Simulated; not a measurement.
# SiC (P6_3mc):C_i (4-fold void), thermodynamic levels from a 108-atom cell

Aim: at which Fermi levels does C_i (4-fold void) in SiC (P6_3mc) change its charge? The model is a cell of 108 host atoms with 1 C put in.

Program: an electronic-structure code. Level of theory: place-levels on r2SCAN runs: charge-transition levels and formation energies with image-charge correction and potential alignment at the atomic sites; PAW set soft_1. Results are calculated unless marked as measured.

Experimental background.

“Charge spill-out and work function of few-layer graphene on SiC(0001)” (2018, arxiv:1806.04908) quotes from earlier work for SiC, 6H (bulk crystal, literature): band gap (indirect gap, experimental literature value) 3.03 eV [Literature value cited in passing in the theory part; temperature and measurement method …].

Most raw output is cut from this account.

## (1) The starting structure

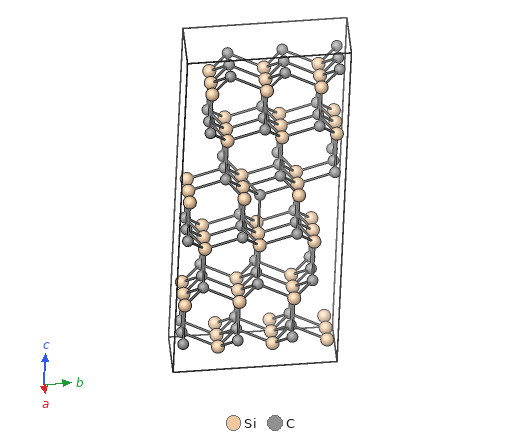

Start, viewed slightly off an axis; silicon light orange, carbon grey. Bonds to atoms that aren't drawn are left out.

The cell holds 109 atoms: 54 Si and 55 C. Cell: a = 9.236 Å, b = 9.236 Å, c = 15.108 Å, α = 90.0°, β = 90.0°, γ = 120.0°. It derives from SiC (space group P6_3mc). Nearest the centre at fractional (0.667, 0.667, 0.125): C109 at 0.00 Å, Si100 at 1.89 Å, Si88 at 1.89 Å, Si52 at 1.89 Å, Si102 at 1.89 Å, C108 at 2.18 Å, C96 at 2.18 Å, C60 at 2.18 Å.

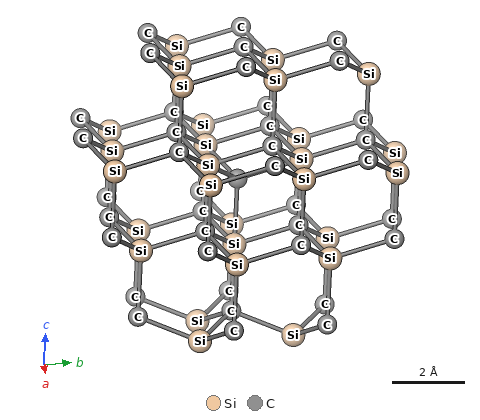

The atoms within 5 Å of the centre.

Known beforehand: the electronic dielectric constant, (7.09, 7.09, 7.35), and the static one, (10.43, 10.43, 10.95), computed on the host (DFPT, PBEsol, on the r2SCAN cell), and a cell off the functional's own equilibrium shifts the ionic part.

The cell's shortest repeat is 9.2 Å.

## (2) The runs of each charge state

Levels follow from differences of total energies between charge states, each relaxed by itself.

Each atom starts 0.05 Å or so off its site in a random direction: a symmetric start keeps its symmetry, and would miss off-centre moves and Jahn–Teller distortions. Forces are taken at one point at (¼, ¼, ¼). The cell holds 3 electrons more than the neutral one, with a uniform background that keeps it neutral on the whole. The electron count is odd, so at least one spin is unpaired; this run locks the moment at 1 μB.

The sampling was tested on the host first: at the k-points planned (1x1x1 shifted 0.25 0.25 0.25) its energy lies -0.041 eV an atom from the dense-mesh value, a large miss, so this sampling is coarse for the host.

One state's input; the others differ in charge, spin, start and seed, and in occupations where the table says so.

The input, qm3_M1.relax/input.yaml:

```yaml
crystal:
  lattice:
    - [9.23599493, 0.0, 0.0]
    - [-4.61799746, 7.99860624, 0.0]
    - [0.0, 0.0, 15.1078644]
  atoms:
    - { symbol: Si, position: [0.11111111, 0.22222222, 0.8329854] }
    - { symbol: Si, position: [0.22222222, 0.11111111, 0.3329854] }
[... 3 atom lines left out ...]
    - { symbol: Si, position: [0.0, 0.0, 0.99972248] }
[... 21 atom lines left out ...]
    - { symbol: Si, position: [0.11111111, 0.88888889, 0.16650102] }
[... 1 atom line left out ...]
    - { symbol: Si, position: [0.0, 0.66666667, 0.99972248] }
[... 9 atom lines left out ...]
    - { symbol: Si, position: [0.44444444, 0.22222222, 0.16650102] }
[... 11 atom lines left out ...]
    - { symbol: Si, position: [0.44444444, 0.55555556, 0.16650102] }
[... 1 atom line left out ...]
    - { symbol: Si, position: [0.33333333, 0.33333333, 0.99972248] }
[... 3 atom lines left out ...]
    - { symbol: C, position: [0.55555556, 0.44444444, 0.20799668] }
[... 1 atom line left out ...]
    - { symbol: C, position: [0.44444444, 0.55555556, 0.04152848] }
[... 3 atom lines left out ...]
    - { symbol: Si, position: [0.44444444, 0.88888889, 0.16650102] }
[... 1 atom line left out ...]
    - { symbol: Si, position: [0.33333333, 0.66666667, 0.99972248] }
[... 3 atom lines left out ...]
    - { symbol: C, position: [0.55555556, 0.77777778, 0.20799668] }
[... 7 atom lines left out ...]
    - { symbol: Si, position: [0.66666667, 0.0, 0.99972248] }
[... 9 atom lines left out ...]
    - { symbol: Si, position: [0.77777778, 0.55555556, 0.16650102] }
[... 1 atom line left out ...]
    - { symbol: Si, position: [0.66666667, 0.33333333, 0.99972248] }
[... 5 atom lines left out ...]
    - { symbol: C, position: [0.77777778, 0.55555556, 0.04152848] }
[... 3 atom lines left out ...]
    - { symbol: Si, position: [0.77777778, 0.88888889, 0.16650102] }
[... 1 atom line left out ...]
    - { symbol: Si, position: [0.66666667, 0.66666667, 0.99972248] }
[... 3 atom lines left out ...]
    - { symbol: C, position: [0.88888889, 0.77777778, 0.20799668] }
[... 1 atom line left out ...]
    - { symbol: C, position: [0.77777778, 0.88888889, 0.04152848] }
    - { symbol: C, position: [0.666667, 0.666667, 0.124613] }
  host:
    repeats: [3, 3, 1]
    atoms:
      - { symbol: Si, position: [0.33333333, 0.66666667, 0.8329854] }
      - { symbol: Si, position: [0.66666667, 0.33333333, 0.3329854] }
      # ... 10 more atoms of the perfect host
total_charge: -3
basis:
  ecutwfc: 500
  xc_grid: 2
hamiltonian:
  xc: r2scan
  pseudopotentials: { kind: paw, paw: { folder: soft_1 } }
kpoints:
  mp_grid: { grid: [1, 1, 1], shift: [0.25, 0.25, 0.25] }
magnetization:
  spin_polarized: true
  initial_magnetization: 1
  spin_locking: { lock_magnetization: hard }
scf:
  occupations: { method: fixed }
  max_iter: 100
output:
  forces: true
  charged_corrections:
    epsilon: [7.09, 7.09, 7.35]
    static_epsilon: [10.43, 10.43, 10.95]
    defect_position: [0.666667, 0.666667, 0.124613]
relax:
  f_tol: 0.02
  max_steps: 80
  random_displacement: { amplitude: 0.05, seed: 17 }
checkpoint:
  write: "../qm3_M1.relax.run"
  compress: false
  write_wavefunctions: true
  write_every: 100000
```

The run is started by

```bash
$ dft run input.yaml --threads 4 --pin off --max-ram 15073MiB --backend cpu --events-out ev --progress --plain --runs-dir out
```

Defect states can disperse in a cell of this size, so the energy is taken again at a 2×2×2 shifted mesh, on the relaxed structure.

The run of this state that the levels use, under r2SCAN:

The input, qm3_M1.point/input.yaml:

```yaml
crystal:
  checkpoint: "../qm3_M1.relax.run"
  host: checkpoint
total_charge: -3
basis:
  ecutwfc: 500
  xc_grid: 2
hamiltonian:
  xc: r2scan
  pseudopotentials: { kind: paw, paw: { folder: soft_1 } }
kpoints:
  mp_grid: { grid: [2, 2, 2], shift: [0.5, 0.5, 0.5] }
magnetization:
  spin_polarized: true
  initial_magnetization: 1
  spin_locking: { lock_magnetization: hard }
scf:
  occupations: { method: fermi_dirac, width: 0.01 }
  max_iter: 100
output:
  forces: true
  eigenvalues: true
  charged_corrections:
    epsilon: [7.09, 7.09, 7.35]
    static_epsilon: [10.43, 10.43, 10.95]
    defect_position: [0.666667, 0.666667, 0.124613]
  eigenstates: { localisation: true }
  populations: true
  efg: {}
checkpoint:
  read: "../qm3_M1.relax.run"
  write: "../qm3_M1.point.run"
  compress: false
  write_wavefunctions: false
  write_every: 100000
```

Relaxations under r2SCAN at one point at (¼, ¼, ¼); times on 4 threads of Arm Neoverse V2, shared host:

| charge | moment (μB) | occupations | outcome | steps | largest displacement against the far atoms (Å) | time |
| --- | --- | --- | --- | --- | --- | --- |
| −3 | 1 | fixed | converged | 16 | 0.24 | 17 min |
| −2 | 0 | fixed | converged | 12 | 0.56 | 5.2 min |
| −1 | 1 | fixed | converged | 19 | 1.33 | 20 min |
| 0 | 0 | fixed | converged | 22 | 1.33 | 8.8 min |
| +1 | 1 | fixed | converged | 22 | 1.46 | 22 min |
| −2 | 2 | fixed | converged | 19 | 0.24 | 17 min |

Single points under r2SCAN at a 2×2×2 shifted mesh; times on 4 threads of Arm Neoverse V2, shared host:

| charge | moment (μB) | occupations | outcome | time |
| --- | --- | --- | --- | --- |
| −3 | 1 | fermi-dirac | converged | 8.8 min |
| −2 | 0 | fermi-dirac | converged | 3.2 min |
| −1 | 1 | fermi-dirac | converged | 7.6 min |
| 0 | 0 | fermi-dirac | converged | 3.4 min |
| +1 | 1 | fermi-dirac | converged | 7.5 min |
| −2 | 2 | fermi-dirac | converged | 7.8 min |

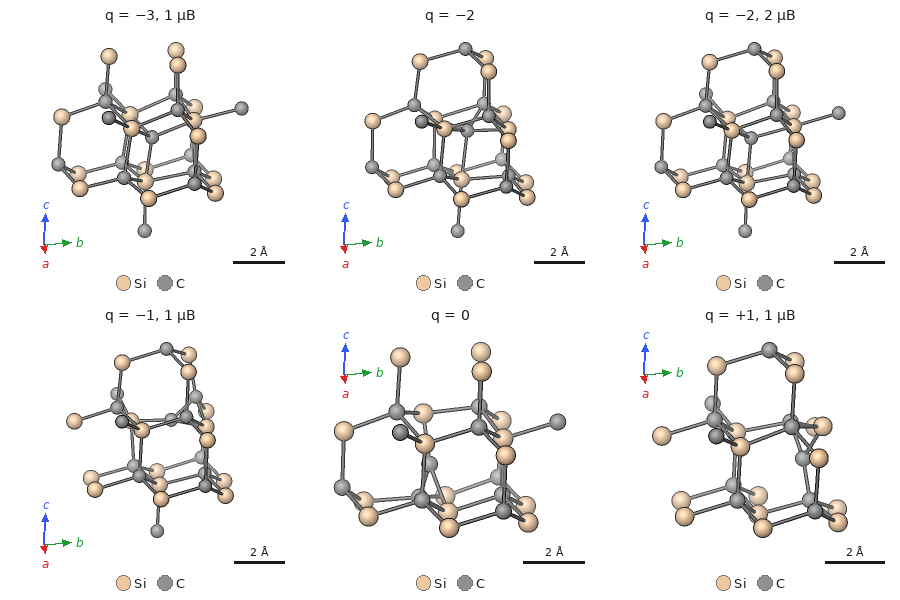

The structures near the centre after relaxation with r2SCAN, by charge.

Distances (Å) from C109 to the nearest atoms after relaxation with r2SCAN:

| charge | moment (μB) | 1. | 2. | 3. | 4. | 5. | 6. |
| --- | --- | --- | --- | --- | --- | --- | --- |
| −3 | 1 | Si 1.78 | Si 1.80 | Si 1.82 | Si 1.83 | C 2.18 | C 2.33 |
| −2 | 0 | C 1.60 | Si 1.74 | Si 1.74 | Si 1.99 | Si 1.99 | C 2.46 |
| −2 | 2 | Si 1.80 | Si 1.80 | Si 1.88 | Si 1.88 | C 2.18 | C 2.30 |
| −1 | 1 | C 1.42 | Si 1.68 | Si 1.80 | Si 2.48 | C 2.53 | C 2.60 |
| 0 | 0 | C 1.37 | Si 1.72 | Si 1.90 | C 2.52 | C 2.54 | Si 2.62 |
| +1 | 1 | C 1.46 | C 1.54 | Si 1.68 | Si 2.48 | Si 2.59 | Si 2.60 |

## (3) Placing the levels, r2SCAN

A charged cell interacts with its images and the background, and its potential has another zero than the host's. place-levels removes the first by a point-charge model, screened by the static dielectric constant since the ions have relaxed around the charge, and the second by comparing potentials at atoms far from the defect.

The host is a run of the defect-free crystal in the same cutoffs, grids and k-points, so that basis and sampling errors cancel in part in the differences. The host is run in a cell of 12 atoms on a matching mesh. Its band edges are searched through the zone by a band path, so the gap is smaller than, or equal to, that on the mesh. Chemical potentials are energies per atom of C (diamond), run with the same functional and cutoff. Carbon is taken as diamond, which semilocal functionals can put about 0.1 eV an atom over graphite.

The input, levels.point.yaml:

```yaml
host:
  run: host.point.run
states: [qm3_M1.point.run, qm2.point.run, qm1_M1.point.run, q0.point.run, qp1_M1.point.run, qm2_M2.point.run]
geometry_from:
  qm3_M1.point.run: qm3_M1.relax.run
  qm2.point.run: qm2.relax.run
  qm1_M1.point.run: qm1_M1.relax.run
  q0.point.run: q0.relax.run
  qp1_M1.point.run: qp1_M1.relax.run
  qm2_M2.point.run: qm2_M2.relax.run
  host.point.run: host.relax.run
chemical_potentials:
  C:
    energy: -251.553391
    dataset: "<sha256 of the dataset>"
epsilon: [7.09, 7.09, 7.35]
static_epsilon: [10.43, 10.43, 10.95]
vertical:
  - { from: qm3_M1.point.run, to: qm3_M1.point_neutral.run }
  - { from: qm2.point.run, to: qm2.point_neutral.run }
  - { from: qm1_M1.point.run, to: qm1_M1.point_neutral.run }
  - { from: qp1_M1.point.run, to: qp1_M1.point_neutral.run }
  - { from: qm2_M2.point.run, to: qm2_M2.point_neutral.run }
```

The run is started by

```bash
$ dft place-levels levels.point.yaml -- --threads 4 --pin off --max-ram 15073MiB
```

Elapsed: 0.86 s, on 4 threads of Arm Neoverse V2, shared host.

Levels between the charges placed, in eV above the valence top:

|  | gap (eV) | (+1/0) | (0/−1) | (−1/−2) | (−2/−3) |
| --- | --- | --- | --- | --- | --- |
| r2SCAN | 2.37 | 0.42 | 2.26 | 4.02 | 3.50 |

Corrections by state:

| charge | moment (μB) | image terms and alignment (eV) | band filling (eV) | ε used | over the lowest of its charge, as the program ranks them, band filling apart (eV) |
| --- | --- | --- | --- | --- | --- |
| +1 | 1.0 | 0.226 | - | principal values (10.43, 10.43, 10.95) | 0.000 |
| 0 | 0.0 | 0.000 | - | - | 0.000 |
| −1 | 1.0 | 0.077 | - | principal values (10.43, 10.43, 10.95) | 0.000 |
| −2 | 0.0 | 0.467 | -0.013 | principal values (10.43, 10.43, 10.95) | 0.000 |
| −3 | 1.0 | 1.053 | -0.609 | principal values (10.43, 10.43, 10.95) | 0.000 |
| −2 | 2.0 | 0.450 | - | principal values (10.43, 10.43, 10.95) | 1.070 |

The charged structures listed were also run neutral, and place-levels reads from each pair, by the potential or the spins, how wide the charge is by which they differ; that can be the carrier of either run.

| charge | rms radius (Å) | spread where it is widest against the cell (Å) | wide from (Å) | reading |
| --- | --- | --- | --- | --- |
| +1 | 2.4 | 1.27 | 1.39 | narrow |
| −1 | 2.2 | 1.42 | 1.39 | wide |
| −2 | 2.5 | 1.52 | 1.39 | wide |
| −3 | 3.2 | 1.72 | 1.39 | wide |

The neutral runs of these pairs need not share the spin of the lowest neutral state, and very wide values only mean spread over the cell.

From the program's caveats on the states, each cut to its opening words:

- charge +1 (1 μB): its sublattices stand up to 0.0571 Å off the host's, which by the two runs' forces adds about -0.01 eV to its energy against the host's, and moves the band [...]
- charge +1 (1 μB), −1 (1 μB), −3 (1 μB), −2 (2 μB): flagged: stability check not made
- charge −1 (1 μB): it parts from the run at its places by a charge that spreads by about 1.4 Å along one vector (1.4 Å or more is wide), by the spins about the atoms, where the [...]
- charge −1 (1 μB): its sublattices stand up to 0.0211 Å off the host's, which by the two runs' forces adds about +0.01 eV to its energy against the host's, and moves the band [...]
- charge −2: it parts from the run at its places by a charge that spreads by about 1.5 Å along one vector (1.4 Å or more is wide), by its potential at epsilon [7.09, 7.09, [...]
- charge −2: a band-filling correction moves a carrier to the host's band edge, which changes its energy by -0.013 eV
- charge −2: its sublattices stand up to 0.0282 Å off the host's, which by the two runs' forces adds about -0.02 eV to its energy against the host's, and moves the band [...]
- charge −3 (1 μB): it parts from the run at its places by a charge that spreads by about 1.7 Å along one vector (1.4 Å or more is wide), by its potential at epsilon [7.09, 7.09, [...]
- charge −3 (1 μB): a band-filling correction moves a carrier to the host's band edge, which changes its energy by -0.609 eV
- charge −3 (1 μB): its sublattices stand up to 0.0291 Å off the host's, which by the two runs' forces adds about +0.02 eV to its energy against the host's, and moves the band [...]
- charge −2 (2 μB): it parts from the run at its places by a charge that spreads by about 1.5 Å along one vector (1.4 Å or more is wide), by the spins about the atoms, where the [...]

Chemical potentials of the elements' reference phases, run alike. Formation energies (elemental references), with the Fermi level at the valence top and at the conduction bottom (gap 2.37 eV):

| charge | at valence top (eV) | at conduction bottom (eV) | correction included (eV) |
| --- | --- | --- | --- |
| +1 | 6.38 | 8.75 | 0.23 |
| 0 | 6.80 | 6.80 | 0.00 |
| −1 | 9.06 | 6.69 | 0.08 |
| −2 | 13.08 | 8.34 | 0.45 |
| −3 | 16.58 | 9.47 | 0.44 |

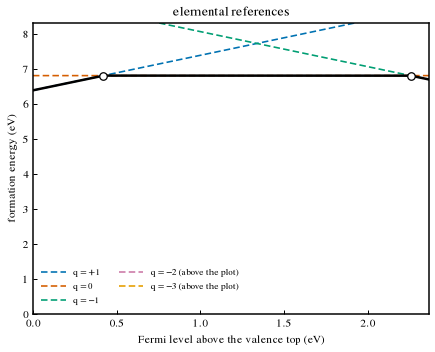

Formation energy against Fermi level; the thick line follows the lowest charge state and circles mark the transition levels.

Charge transition levels, in eV, zero at the valence-band top of the host:

|  | conduction bottom | valence top |
| --- | --- | --- |
| C_i (4-fold void) | 2.37 | 0.00 |

|  | level | energy (eV) |
| --- | --- | --- |
| C_i (4-fold void) | (+1/0) | 0.42 |
| C_i (4-fold void) | (0/−1) | 2.26 |

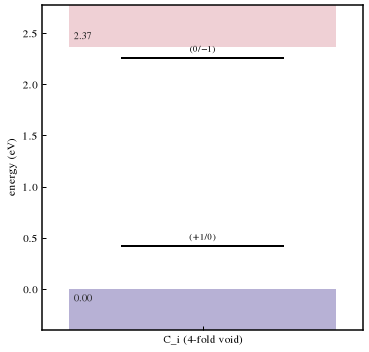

Charge transition levels. Shaded: valence and conduction bands.

## (4) The same at the relaxations' own k-points

The relaxations' own energies give the levels at their sampling, for comparison.

The input, levels.relax_mesh.yaml:

```yaml
host:
  run: host.relax.run
states: [qm3_M1.relax.run, qm2.relax.run, qm1_M1.relax.run, q0.relax.run, qp1_M1.relax.run, qm2_M2.relax.run]
chemical_potentials:
  C:
    energy: -251.553391
    dataset: "<sha256 of the dataset>"
```

The run is started by

```bash
$ dft place-levels levels.relax_mesh.yaml -- --threads 4 --pin off --max-ram 15073MiB
```

Elapsed: 0.22 s, on 4 threads.

Levels between neighbouring charges, in eV above the valence top:

|  | gap (eV) | (+1/0) | (0/−1) | (−1/−2) | (−2/−3) |
| --- | --- | --- | --- | --- | --- |
| one point at (¼, ¼, ¼) | 2.38 | 0.39 | 2.57 | 3.65 | 3.64 |
| a 2×2×2 shifted mesh | 2.37 | 0.42 | 2.26 | 4.02 | 3.50 |

Going from one point at (¼, ¼, ¼) to a 2×2×2 shifted mesh moves the levels that carry no band-filling term by up to 0.31 eV and formation energies against the elements by up to 0.42 eV; band-filling terms, which differ between samplings, are in these energies.

## (5) Outcome

```
gap of the host                                                             : 2.37 eV (r2SCAN)
level (plus 1/0)                                                            : 0.42 eV above the valence top
level (0/minus 1)                                                           : 2.26 eV above the valence top
level (minus 1/minus 2)                                                     : 4.02 eV above the valence top, past the conduction bottom, not a change between lowest states (4.04 eV above the valence top without the band-filling term)
level (minus 2/minus 3)                                                     : 3.50 eV above the valence top, past the conduction bottom, not a change between lowest states (4.09 eV above the valence top without the band-filling term)
lowest of the charges placed, just above the valence top (0.02 eV)          : +1
lowest of the charges placed, just below the conduction bottom (0.02 eV)    : −1
lowest formation energy at mid-gap of the charges run, elemental references : 6.80 eV
```

In words: Of the charges placed (−3, −2, −1, 0 and +1), the lowest changes at 0.42 eV (+1/0) and 2.26 eV (0/−1) above the valence top, in a gap of 2.37 eV. (0/−1) lies 0.11 eV from a band edge, less than the doubt on such levels. Charges above +1 were not placed, so these runs say nothing of levels that involve them. States placed: +1 at 1 μB; 0 at 0 μB; −1 at 1 μB; −2 at 0 μB and 2 μB; −3 at 1 μB. Other spin states or structures, where not listed, weren't placed. The program finds carriers beyond a band edge of the host and adds a band-filling term at charge −3 (-0.61 eV) and −2 (-0.01 eV); steps to such a charge show no bound level, and a defect level inside a band would be read the same way. At charge −1, 0 and +1 the atom put in ends up to 1.5 Å from its starting place, so the name tells the start alone and the levels can join different sites. Going from one point at (¼, ¼, ¼) to a 2×2×2 shifted mesh moves the levels that carry no band-filling term by up to 0.31 eV and formation energies against the elements by up to 0.42 eV; band-filling terms, which differ between samplings, are in these energies. Keep in mind: r2SCAN makes the gap too small and tends to spread out bound carriers; force components of up to 0.33 eV/Å remain in a run at the final settings.

Calculation against experiment:

| quantity | measured | r2SCAN |
| --- | --- | --- |
| band gap (least gap of the host) (eV) | 3.03 | 2.37 (-0.66 eV) |

Measured values from arxiv:1806.04908 (2018).

Verdict: The band gap is off by -0.66 eV: a clear miss. Local and semilocal functionals usually give gaps below the measured ones. Zero-point and thermal motion shift the measured gap.

[Logs are printed without paths, hosts, clocks, repeated set-up lines and the standing remarks that a program may print on its own settings, such as how far it seeks lower states.]

[Hosts, paths, dates, database ids (printed as entryN), source tags and the programs' standing remarks are cut or masked in the printed files.]

[Where a table of states has a column of steps, it counts the stored structures, which are thinned; the runs took as many ionic steps or more.]

[A defect's name tells the site on which it was built; relaxed atoms can leave that site.]

[For some hosts the program warned that the k-mesh of the response run may be too coarse for force constants and the static dielectric constant; such warnings are not shown here.]
